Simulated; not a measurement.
# The substitutional impurity P_Br in KBr (Fm-3m) at charge −2, part 2 of 2

Aim: the structure, spin and electronic states of P_Br in KBr (Fm-3m) with charge −2. The model is a cell of 64 host atoms with 1 Br taken out and 1 P put in.

Plane-wave PAW DFT, PBE; relaxation and single points of a defect supercell at fixed charge in a uniform background.

So far: The starting structure; Relaxing the atoms, PBE.

## (2) Relaxing the atoms, PBE (continued)

Level of this step: plane-wave PAW DFT, PBE; relaxation of all atoms of a defect supercell at fixed charge in a uniform background; PAW set soft_1.

The steps of the relaxation:

```csv
step,energy less that of the first step (eV),largest force component (eV/Å)
1,0.0000,0.5472
2,-0.7095,0.2918
3,-0.8397,0.1291
4,-0.9221,0.0380
5,-0.9238,0.0109
6,-0.9240,0.0010
```

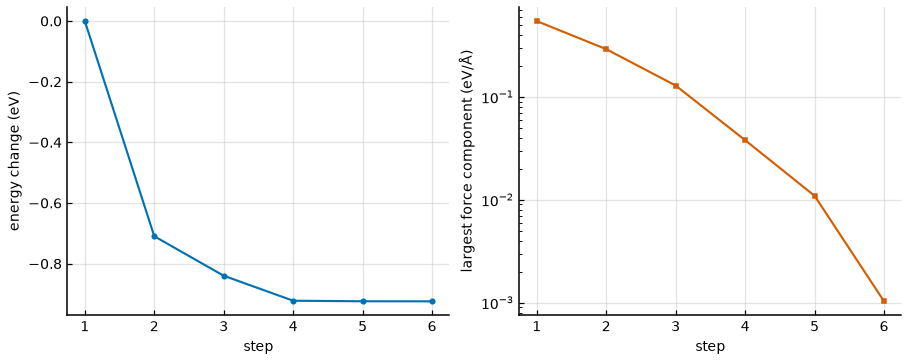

Energy and largest force along the relaxation.

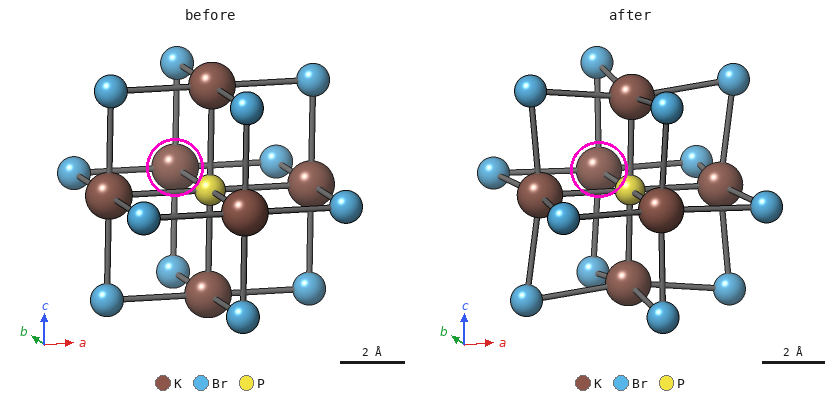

Before and after: the atoms that start within 5 Å of the centre. K28, which moves most, is ringed if it is among them.

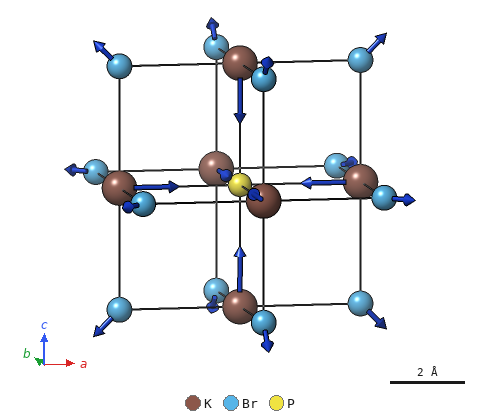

Displacements in the relaxation from the typed sites near the centre, exaggerated, the mean shift taken out; the longest in the cell stands for 0.28 Å.

The atoms that moved most (Å, from the sites as typed, ahead of the random displacement, the mean shift of all atoms taken out):

```csv
atom,dx,dy,dz,length
K28,0.000,-0.276,0.000,0.276
K27,0.000,0.000,-0.276,0.276
K57,-0.275,0.000,0.000,0.275
K25,0.275,0.000,0.000,0.275
K19,0.000,0.000,0.275,0.275
K12,0.000,0.275,-0.001,0.275
Br8,0.000,-0.113,-0.114,0.161
Br14,-0.113,-0.113,-0.001,0.160
```

The largest force component ends at 0.0010 eV/Å, within the tolerance of 0.008 eV/Å. The energy fell by 0.92 eV, counted from the randomly displaced start.

Neighbours of P31 at the end:

```csv
atom,distance (Å)
K19,3.075
K12,3.075
K57,3.075
K25,3.075
K27,3.075
K28,3.075
Br46,4.898
Br53,4.898
Br16,4.898
Br21,4.898
Br14,4.898
Br8,4.898
Br24,4.898
Br29,4.898
Br30,4.898
Br62,4.898
```

## (3) Single point on the relaxed structure

This run also reports how far each state near the gap is spread.

File qm2.point/input.yaml:

```yaml
crystal:
  checkpoint: "../qm2.relax_smeared.run"
  host: checkpoint
total_charge: -2
basis:
  ecutwfc: 420
  xc_grid: 2
hamiltonian:
  xc: pbe
  pseudopotentials: { kind: paw, paw: { folder: soft_1 } }
kpoints:
  mp_grid: { grid: [1, 1, 1] }
scf:
  occupations: { method: fermi_dirac, width: 0.01 }
  max_iter: 100
output:
  forces: true
  eigenvalues: true
  charged_corrections:
    epsilon: 2.5
    static_epsilon: 5.66
    defect_position: [0.25, 0.5, 0.5]
  eigenstates: { localisation: true }
  populations: true
  band_densities: [{ bands: [v1, v1] }, { bands: [c1, c1] }]
  write_density: true
  write_potential: true
  volumetric_format: npy
  elf: true
checkpoint:
  read: "../qm2.relax_smeared.run"
  write: "../qm2.point.run"
  compress: false
  write_wavefunctions: false
  write_every: 100000
```

Launch:

```
> dft run input.yaml --threads 4 --pin off --max-ram 7536MiB --backend cpu --events-out ev --progress --plain --runs-dir out
```

Numbers of over 12 decimals in the logs are rounded to 6 here.

What it wrote:

```text
[...]
crystal.checkpoint: the structure is that of <dir>, a `relax` run, at its step 6: its result, under pbe at a charge of -2 e; 64 atoms read, 0 with a starting moment; crystal.structure_sha256 for this input is
[...]
Crystal: 64 atoms, lattice volume = 2407.021 Å³
Basis set: ecut = 420 eV, 47089 PW (Γ), exchange–correlation on 180×180×180 points (8 copies of the dense FFT grid, shifted against one another)
Bands: 320, of which v1, the nominal top of the filled ones, is band 256 counted from 1 (255 counted from 0)
Symmetry: 1 space group operations
[...]
k-points: 1
[...]
SCF iter   1: F=—  HF=-136343.808799 eV  |F-HF|=—  |Δ(HF+E_count)|=         —  Δρ=8.21e-7  dr2=2.76e-8  ethr=1.71e-11  ⟨swp⟩=4.0  Hψ=787  notcnv=0
[...]
SCF iter   2: F=-136343.808799 eV  HF=-136343.808799 eV  |F-HF|=7.48e-9  |Δ(HF+E_count)|=   1.07e-8  Δρ=5.08e-7  dr2=1.12e-8  ethr=5.40e-12  ⟨swp⟩=8.0  Hψ=1552  notcnv=0
SCF 1 converged in 2 iterations: F = -136343.808799 eV  dr2 = 1.12e-8
[...]
SCF converged after 2 iterations
Free energy (F): -136343.808799 eV
[...]
Internal energy: -136343.808798 eV  (E = F + TS)
E sigma→0 (E₀):  -136343.808799 eV
Entropy (-TS):   -0.000001 eV (-0.000 meV/atom)
Fermi energy:    4.880503 eV
[...]
--- Forces (eV/Å), atoms counted from 1 ---
  atom   1  K      0.00020855    -0.00008008     0.00003042
  atom   2  K     -0.00001240    -0.00006432     0.00014860
  [... 9 atoms left out ...]
  atom  12  K     -0.00001728    -0.00081934     0.00014212
  [... 3 atoms left out ...]
  atom  16  Br     0.00003707     0.00020135    -0.00001388
  [... 2 atoms left out ...]
  atom  19  K      0.00001941    -0.00007056    -0.00101654
  [... 5 atoms left out ...]
  atom  25  K     -0.00091955     0.00006444     0.00006950
  [... 1 atom left out ...]
  atom  27  K     -0.00005802     0.00000653     0.00101857
  atom  28  K      0.00003170     0.00096249    -0.00012367
  atom  29  Br     0.00010818     0.00002256    -0.00008271
  [... 1 atom left out ...]
  atom  31  P     -0.00008142     0.00025608     0.00018955
  atom  32  Br    -0.00002185     0.00002385     0.00005842
  [... 24 atoms left out ...]
  atom  57  K      0.00099306    -0.00007597    -0.00004756
  [... 7 atoms left out ...]
  max |Σ_I F_I| component: 1.60e-5 eV/Å
--- Charged-cell corrections in eV (Makov–Payne, q = -2.000 e, ε = 2.500 of the electrons, 5.660 with the ions) ---
[...]
E_corr1          = +2.438859  (monopole, q²α_M/2εL)
  F Makov-Payne    = n/a  (the rows are of the electrons' constant alone; dft place-levels tells what screens the charge)
[...]
--- Band table (eV) ---
[...]
--- Löwdin populations: 64 sites ---
  site symbol       q [e]
     0      K      8.2699
     1      K      8.2687
  [... 9 atoms left out ...]
    11      K      8.3326
  [... 3 atoms left out ...]
    15     Br      7.6900
  [... 2 atoms left out ...]
    18      K      8.3326
  [... 5 atoms left out ...]
    24      K      8.3326
  [... 1 atom left out ...]
    26      K      8.3326
    27      K      8.3326
    28     Br      7.6900
  [... 1 atom left out ...]
    30      P      6.6343
    31     Br      7.6900
  [... 24 atoms left out ...]
    56      K      8.3326
  [... 7 atoms left out ...]
  spilling = 0.003706 (of n_electrons = 512.000000)
--- Band densities, each state counted as filled ---
  window                                       electrons  max residual (eV)  cut levels
  bands: [v1, v1]                               2.000000             1.2e-9           1
  bands: [c1, c1]                               2.000000             2.2e-5           0
```

Run time: 13 s. Hardware: 4 threads of Arm Neoverse V2, shared host; peak memory 2.3 GiB; 49 s of CPU time.

From eigenstates.tsv, first k-point; energies on the run's zero. The participation number counts the atoms that a state is spread over, of 64; bands count from 0.

```csv
spin,band,energy (eV),occupation,participation,largest share on,share
both,250,0.693,2.00,17.0,Br15,0.15
both,251,0.693,2.00,16.6,Br63,0.15
both,252,0.693,2.00,17.5,Br23,0.13
both,253,4.739,2.00,2.2,P31,0.67
both,254,4.739,2.00,2.2,P31,0.67
both,255,4.739,2.00,2.2,P31,0.67
both,256,5.011,0.00,61.2,K1,0.02
both,257,6.436,0.00,38.0,K51,0.05
both,258,6.436,0.00,38.0,Br47,0.06
both,259,6.438,0.00,34.7,K18,0.07
both,260,6.438,0.00,35.5,K2,0.06
```

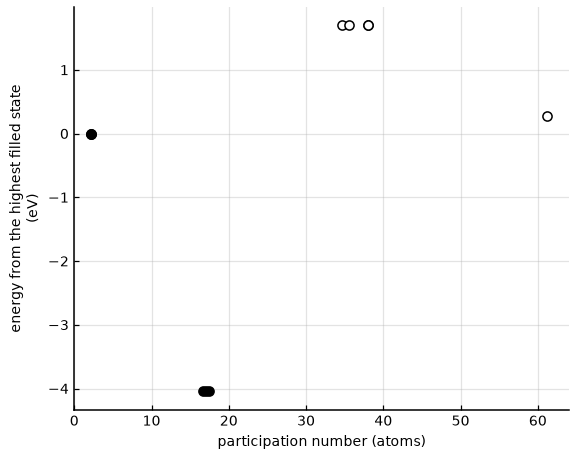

States next to the filling edge at the first k-point: energy against spread. Filled marks are occupied, open marks empty.

Under PBE at the zone centre alone, the highest filled state is spread over 2 of 64 atoms, and the lowest empty one, 0.27 eV above it, is spread over 61 of 64 atoms.

Valence electrons by atom (Löwdin), nearest atoms first, with the excess over far atoms of the same element, which can also hold differences between inequivalent host sites (the log counts sites from 0):

```csv
atom,distance from the centre (Å),electrons,excess
P31,0.00,6.634,-
K27,3.07,8.333,0.061
K25,3.07,8.333,0.061
K28,3.07,8.333,0.061
K12,3.08,8.333,0.061
K57,3.08,8.333,0.061
K19,3.08,8.333,0.061
Br29,4.89,7.690,-0.002
```

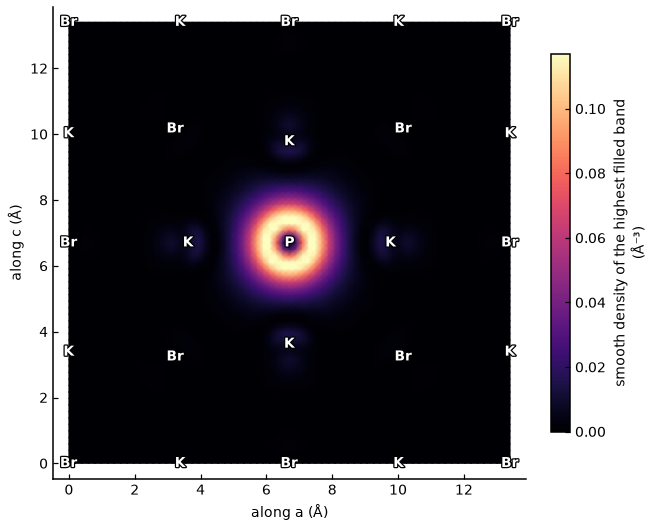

Smooth density of the highest filled band in the ac plane at fractional y = 0.500, through the centre, with atoms of K and Br and P within 0.45 Å of it.

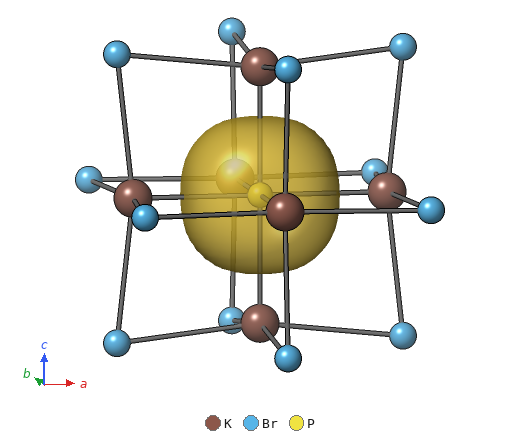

Surface of smooth density of the highest filled band = 0.014 Å⁻³, which holds about 70 % of the integral of its size. Atoms within 5.5 Å of the centre are drawn.

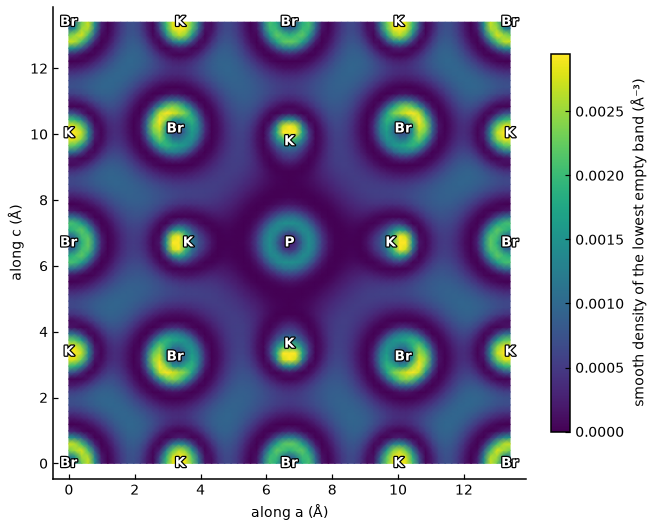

Smooth density of the lowest empty band in the ac plane at fractional y = 0.500, through the centre, with atoms of K and Br and P within 0.45 Å of it.

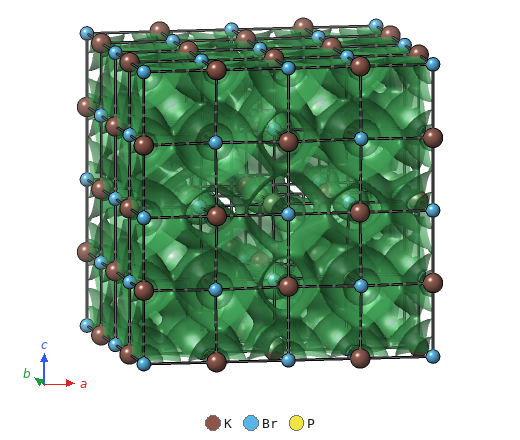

Surface of smooth density of the lowest empty band = 9.1e-4 Å⁻³, which holds about 70 % of the integral of its size.

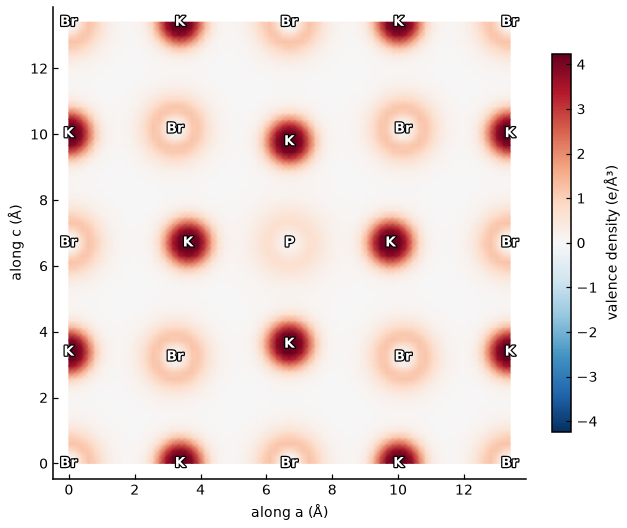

Valence density in the ac plane at fractional y = 0.500, through the centre, with atoms of K and Br and P within 0.45 Å of it. It is the smooth field of the valence electrons, not physical close to the nuclei.

From the caveats of place-levels on the PBE run of this state at the zone centre alone, each cut to its opening words:

- charge −2: its only k-point is the zone centre, where a defect's energies can be off by tenths of an eV or more

## (4) Results

```json
{
  "charge": "−2",
  "total moment": "none, the run has no spin polarisation",
  "energy gained in the first finished relaxation of this state as set up": "0.92 eV, from the randomly displaced start",
  "largest displacement from the ideal sites": "0.28 Å",
  "neighbours of P31": "K 3.08, K 3.08, K 3.08, K 3.08, K 3.08, K 3.08 Å",
  "move of P31 off its site": "0.00 Å",
  "highest filled state at the first k-point": "spread over 2 of 64 atoms",
  "lowest empty state at the first k-point": "0.27 eV above it, spread over 61 of 64 atoms"
}
```

At charge −2 the cell relaxes by 0.92 eV from its start (a figure that depends in part on that start) in its first finished relaxation; after the last one (PBE) atoms stand up to 0.28 Å from the ideal sites; at the first k-point the highest filled state is spread over 2 of 64 atoms and the lowest empty one lies 0.27 eV above it. place-levels (PBE) holds charge −2 at 0 μB (lowest) and 2 μB (0.39 eV over the lowest). The energy fell by 0.924 eV from the randomly displaced start; against the sites as typed, K28 ends farthest off, by 0.28 Å, once the mean shift is taken out. Against a neutral run at the same places, place-levels reads the difference in charge as narrow (1.22 Å where it is widest against the cell, wide from 2.32 Å); the carrier so read can be that of either run. Limits: sampling at the zone centre alone can move energies of charged and open-shell states by tenths of an eV or more in cells of this size; PBE makes the gap too small and tends to spread out bound carriers.

[Logs are printed without paths, hosts, clocks, repeated set-up lines and the standing remarks that a program may print on its own settings, such as how far it seeks lower states.]

[Hosts, paths, dates, database ids (printed as entryN), source tags and the programs' standing remarks are cut or masked in the printed files.]

[A defect's name tells the site on which it was built; relaxed atoms can leave that site.]

[For some hosts the program warned that the k-mesh of the response run may be too coarse for force constants and the static dielectric constant; such warnings are not shown here.]
